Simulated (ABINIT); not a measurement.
# TlCl: electron bands

TlCl (space group Pm3̄m, No. 221), with a = 3.834 Å. The bands below were taken from a PBE calculation by ABINIT (a plane-wave cutoff of 925 eV). Dots are the computed points. Zero is the top of the valence band.

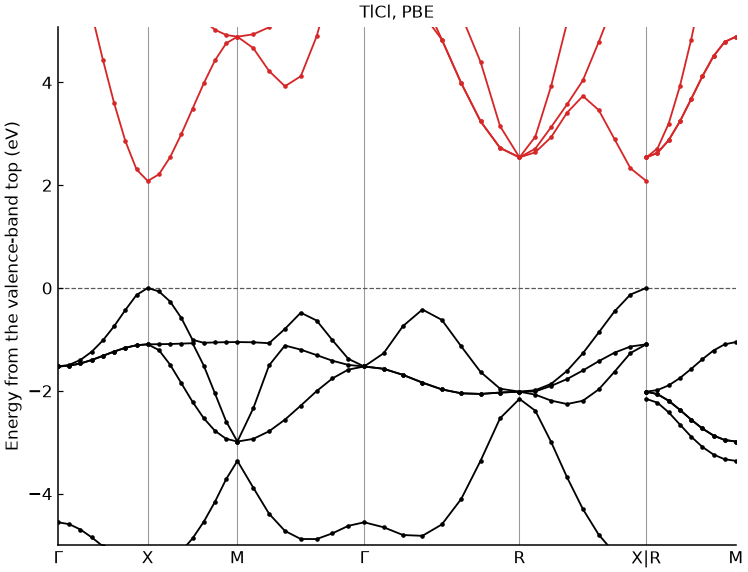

## Read from the plot

1. Where on the path is the highest filled state?
2. Where is the bottom of the conduction band?
3. Is the gap on this path direct, and how large is it?

## Answers

1. At X.
2. At X.
3. Direct, 2.08 eV.

Gaps from PBE tend to fall short of measured ones, often by a third or more. No spin–orbit coupling is included, which for Tl changes the bands noticeably.

Wall times in the study that this comes from, which may hold more runs than are used here (ABINIT, PBE, TlCl, 2 atoms, cutoff 34 Ha), all on 8 MPI ranks of Arm Neoverse V2, shared host:

| run | k-mesh | wall time |
| --- | --- | --- |
| SCF | 6×6×6 | 7.8 s |
| bands | – | 8.6 s |

Each time is that of one step. Some steps read the files of earlier runs, which need not all be listed here.
